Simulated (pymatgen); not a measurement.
# Diffraction lines of Sr₂LaMn₂O₇

Sr₂LaMn₂O₇ is tetragonal, space group I4/mmm (No. 139). This is a computed pattern, not a measured one: kinematic neutron intensities for neutrons of 2.52 Å from 10° to 145°, with the atoms at rest, nuclear scattering alone. Lines under 0.5 % of the strongest are left out.

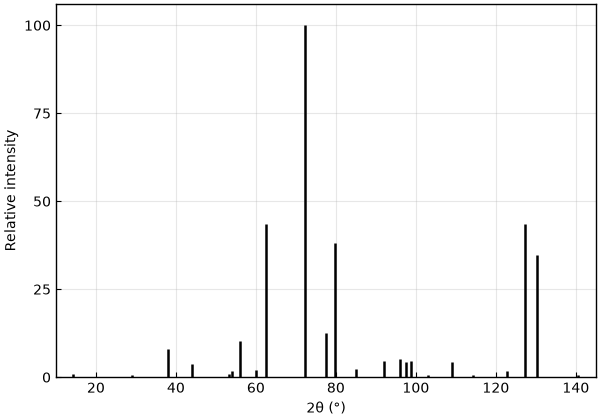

**Where would the line at 62.41° stand with neutrons of 1.15 Å?** The spacing stays at 2.432 Å, so sin θ = 1.15 / (2 × 2.432) = 0.2364 and 2θ = 27.4°.

**What d belongs to the highest line, at 2θ = 72.16°?** d = λ / (2 sin θ) = 2.5200 / (2 × sin 36.080°) = 2.140 Å; the planes are (116).

**(200) stands at 79.79° and (0 0 10) at 77.53°. What are a and c of this tetragonal cell?** (200) gives a = d√(h² + k²) = 1.964 × 2.000 = 3.93 Å; (0 0 10) gives c = 10d = 10 × 2.012 = 20.12 Å.

**How many lines reach a fifth of the strongest?** Five: at 62.4°, 72.2°, 79.8°, 127.4° and 130.2°.

Measured cost: 3 s on 1 thread of Arm Neoverse N1, shared host (pymatgen, neutron powder pattern, Sr2LaMn2O7).
